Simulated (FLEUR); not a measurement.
**A series of single points on Ti3Se**

System: Ti3Se (P-6m2, 4 atoms in the cell).
Method: Kohn-Sham DFT of a periodic cell, PBEsol, all-electron, no spin polarisation (FLEUR MaX-R8.1 (later development tree)).

The 7 runs differ only in the geometry, by an even scaling of the cell at fixed fractional positions. The structure derives from a Materials Project entry.

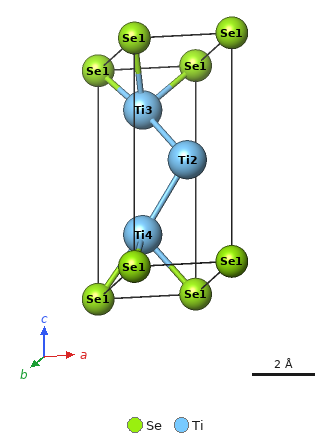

Figure 1. The structure of run 4 (ball-and-stick view of the cell of the calculation, seen at an oblique angle; atoms are numbered from 1 in the order of the input). An atom can appear more than once, as a periodic image.

## Input of run 4
```
<?xml version="1.0" encoding="UTF-8" standalone="no"?>
<fleurInput fleurInputVersion="0.39">
   <comment>
      Ti3Se                                                                                               
   </comment>
   <calculationSetup>
      <cutoffs Kmax="4.47" Gmax="13.9" GmaxXC="13.9" numbands="0"/>
      <scfLoop itmax="60" minDistance="0.00001" maxIterBroyd="15" imix="Anderson" alpha="0.05" precondParam="0.0" spinf="2.0" sdNocoIR="T"/>
      <coreElectrons ctail="T" frcor="F" kcrel="0" coretail_lmax="0"/>
      <xcFunctional name="PBEs" relativisticCorrections="F"/>
      <magnetism jspins="1"/>
      <soc l_soc="F" theta="0.0" phi="0.0" spav="F"/>
      <expertModes spex="0" secvar="F"/>
      <geometryOptimization l_f="T" forcealpha="1.0" forcemix="BFGS" epsdisp="0.0005" epsforce="0.0002"/>
      <ldaU l_linMix="F" mixParam="0.05" spinf="1.0"/>
   </calculationSetup>
   <cell>
      <bzIntegration valenceElectrons="52.0" mode="hist" fermiSmearingEnergy="0.00183747">
         <kPointListSelection listName="default-1"/>
         <!-- k-points included here -->
         <xi:include xmlns:xi="http://www.w3.org/2001/XInclude" href="kpts.xml"> </xi:include>
      </bzIntegration>
      <!-- symmetry operations included here -->
      <xi:include xmlns:xi="http://www.w3.org/2001/XInclude" href="sym.xml"> </xi:include>
      <bulkLattice scale="1.0">
         <bravaisMatrix>
            <row-1>    6.0422964800396501     0.0000000000000000     0.0000000000000000</row-1>
            <row-2>   -3.0211482400198251     5.2327822489502820     0.0000000000000000</row-2>
            <row-3>    0.0000000000000000     0.0000000000000000    15.0096127275360267</row-3>
         </bravaisMatrix>
      </bulkLattice>
   </cell>
   <atomSpecies>
      <species name="Selenium (Se)" element="Se" atomicNumber="34">
         <mtSphere radius="2.19" gridPoints="747" logIncrement="0.017"/>
         <atomicCutoffs lmax="9" lnonsphr="9"/>
         <electronConfig flipSpins="F">
            <coreConfig>(1s1/2) (2s1/2) (2p1/2) (2p3/2) (3s1/2) (3p1/2) (3p3/2)</coreConfig>
            <valenceConfig>(3d3/2) (3d5/2) (4s1/2) (4p1/2) (4p3/2)</valenceConfig>
            <stateOccupation state="(4p1/2)" spinUp="0.666667" spinDown="0.666667"/>
            <stateOccupation state="(4p3/2)" spinUp="1.333333" spinDown="1.333333"/>
         </electronConfig>
         <energyParameters s="4" p="4" d="4" f="4"/>
         <lo type="SCLO" l="2" n="3" eDeriv="0"/>
         <lo type="SCLO" l="0" n="4" eDeriv="2"/>
         <lo type="SCLO" l="1" n="4" eDeriv="2"/>
         <lo type="SCLO" l="3" n="4" eDeriv="2"/>
      </species>
      <species name="Titanium (Ti)" element="Ti" atomicNumber="22">
         <mtSphere radius="2.19" gridPoints="747" logIncrement="0.016"/>
         <atomicCutoffs lmax="9" lnonsphr="9"/>
         <electronConfig flipSpins="F">
            <coreConfig>(1s1/2) (2s1/2) (2p1/2) (2p3/2)</coreConfig>
            <valenceConfig>(3s1/2) (3p1/2) (3p3/2) (4s1/2) (3d3/2) (3d5/2)</valenceConfig>
            <stateOccupation state="(3d3/2)" spinUp="0.400000" spinDown="0.400000"/>
            <stateOccupation state="(3d5/2)" spinUp="0.600000" spinDown="0.600000"/>
         </electronConfig>
         <energyParameters s="4" p="4" d="3" f="4"/>
         <lo type="SCLO" l="0" n="3" eDeriv="0"/>
         <lo type="SCLO" l="1" n="3" eDeriv="0"/>
         <lo type="SCLO" l="1" n="3" eDeriv="1"/>
         <lo type="SCLO" l="2" n="3" eDeriv="2"/>
         <lo type="SCLO" l="3" n="4" eDeriv="2"/>
      </species>
   </atomSpecies>
   <atomGroups>
      <atomGroup species="Selenium (Se)">
         <relPos label="                   1">.0000000000 .0000000000 .0000000000</relPos>
         <force calculate="T" relaxXYZ="TTT"/>
      </atomGroup>
      <atomGroup species="Titanium (Ti)">
         <relPos label="                   2">-1.000/3.000 1.000/3.000 1.000/2.000</relPos>
         <force calculate="T" relaxXYZ="TTT"/>
      </atomGroup>
      <atomGroup species="Titanium (Ti)">
         <relPos label="                   3">1.000/3.000 -1.000/3.000 -.2270980000</relPos>
         <relPos label="                   4">1.000/3.000 -1.000/3.000 .2270980000</relPos>
         <force calculate="T" relaxXYZ="TTT"/>
      </atomGroup>
   </atomGroups>
   <output dos="F" band="F" slice="F">
      <checks vchk="F" cdinf="F"/>
      <bandDOS minEnergy="-.5*Htr" maxEnergy="0.5*Htr" sigma="0.015" storeEVData="T"/>
      <vacuumDOS vacdos="F" integ="F" star="F" nstars="0" locx1="0.0" locy1="0.0" locx2="0.0" locy2="0.0" nstm="0" tworkf="0.0"/>
      <unfoldingBand unfoldBand="F" supercellX="1" supercellY="1" supercellZ="1"/>
      <plotting iplot="0" polar="F">
         <plot TwoD="T" vec1="  1.0  0.0  0.0" vec2="  0.0  1.0  0.0" vec3="  0.0  0.0  1.0" zero="  0.0  0.0  0.0" file="plot"/>
      </plotting>
      <chargeDensitySlicing numkpt="0" minEigenval="0.0" maxEigenval="0.0" nnne="0" pallst="F"/>
      <specialOutput eonly="F"/>
      <moessbauerParams electricFieldGradient="T" isomerShift="T" coreHyperfine="T" valenceHyperfine="T"/>
      <magneticCircularDichroism mcd="F" energyLo="-10.0" energyUp="0.0"/>
   </output>
  <!-- We include the file relax.xml here to enable relaxations (see documentation) -->
  <xi:include xmlns:xi="http://www.w3.org/2001/XInclude" href="relax.xml"> <xi:fallback/> </xi:include>
</fleurInput>
```

Command:
```bash
inpgen -f crystal.txt -profile fastHighL; fleur_MPI
```

Lattice vectors (Å) and fractional positions of run 4:
```
   3.197446    0.000000    0.000000
  -1.598723    2.769069    0.000000
   0.000000    0.000000    7.942745
Se  0.000000  0.000000  0.000000
Ti  0.666667  0.333333  0.500000
Ti  0.333333  0.666667  0.772902
Ti  0.333333  0.666667  0.227098
```

Run 5 has the same physical settings and fractional positions; its lattice vectors (Å) are:
```
   3.218621    0.000000    0.000000
  -1.609311    2.787408    0.000000
   0.000000    0.000000    7.995347
```

## Results, with one run withheld

```csv
run,volume per atom (Å³),"free energy per atom, from the lowest run given (meV)"
1,16.526,3.43
2,16.878,0.00
3,17.230,2.28
4,17.581,9.71
5,17.933,?
6,18.284,37.93
7,18.636,57.85
```

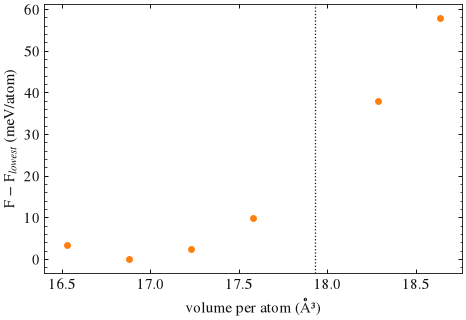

Figure 2. Free energy per atom of the runs given; the dotted line marks run 5.

Estimate the energy of run 5 from the others.

A cubic polynomial in V^(−2/3) (the Birch–Murnaghan form), fitted to the 6 runs given, misses them by at most 0.01 meV per atom. With x = V^(−2/3) − 0.14838 Å⁻², it reads F = 7.4698 − 4371 x + 6.3539e+05 x² + 4.6045e+05 x³ (meV per atom). At run 5 it gives 21.77 meV per atom, and the run itself gives 21.74. The fit has its minimum at 16.907 Å³ per atom, where V d²F/dV² gives 124 GPa. Cell shape and fractional positions are held, so this is the stiffness under even scaling; the relaxed bulk modulus wasn't computed.

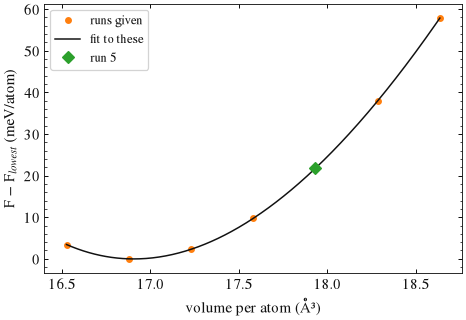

Figure 3. The fit and the withheld run.

## Output (run 5)
```
Welcome to FLEUR        (www.flapw.de)
      MaX-Release 8.1          (www.max-centre.eu)

 ========== k-point set info ==========
 Selected k-point list: default-1
 k-point list type: mesh
 10 x 10 x 4
 Number of k points: 42

 ------------Calculation Setup---------------------------
 Number of MPI-tasks      :            1
 Number of PE/node        :            1
 Number of OMP-threads    :            1
 Most efficient MPI parallelization for:
           1           2           3           6           7          14          21          42
 Additional eigenvalue parallelization possible
 Number of basis functions:          894
 Approximate size of matrices (H+S) per k-point:         0.024 GB
 --------------------------------------------------------

 Iteration:     1   Distance:       7.05451293 me/bohr^3

 Iteration:     2   Distance:       6.24387100 me/bohr^3

 Iteration:     3   Distance:       4.84208662 me/bohr^3

 Iteration:     4   Distance:       2.36440268 me/bohr^3

 Iteration:     5   Distance:       2.96364040 me/bohr^3

 Iteration:     6   Distance:       0.52943066 me/bohr^3

 Iteration:     7   Distance:       0.52936531 me/bohr^3

 Iteration:     8   Distance:       0.19940998 me/bohr^3

 Iteration:     9   Distance:       0.13641761 me/bohr^3

 Iteration:    10   Distance:       0.11466752 me/bohr^3

 Iteration:    11   Distance:       0.04366032 me/bohr^3

 Iteration:    12   Distance:       0.02517867 me/bohr^3

 Iteration:    13   Distance:       0.00816295 me/bohr^3

 Iteration:    14   Distance:       0.00680775 me/bohr^3

 Iteration:    15   Distance:       0.00087882 me/bohr^3

 Iteration:    16   Distance:       0.00078354 me/bohr^3

 Iteration:    17   Distance:       0.00045709 me/bohr^3

 Iteration:    18   Distance:       0.00030266 me/bohr^3

 Iteration:    19   Distance:       0.00012189 me/bohr^3

 Iteration:    20   Distance:       0.00004143 me/bohr^3

 Iteration:    21   Distance:       0.00001182 me/bohr^3

 Iteration:    22   Distance:       0.00001338 me/bohr^3

 Iteration:    23   Distance:       0.00000474 me/bohr^3

 ********************************************************************
 Run finished successfully
 Stop message:
   all done
 ********************************************************************
```

Wall times with 4 atoms in the input: PBEsol equation of state (6 runs), 7.9 to 10 min each; PBEsol single point, 11 min. They ran on one thread of Arm Neoverse V2. Each time covers all that its run computed. The hosts were shared, so the times are rough.
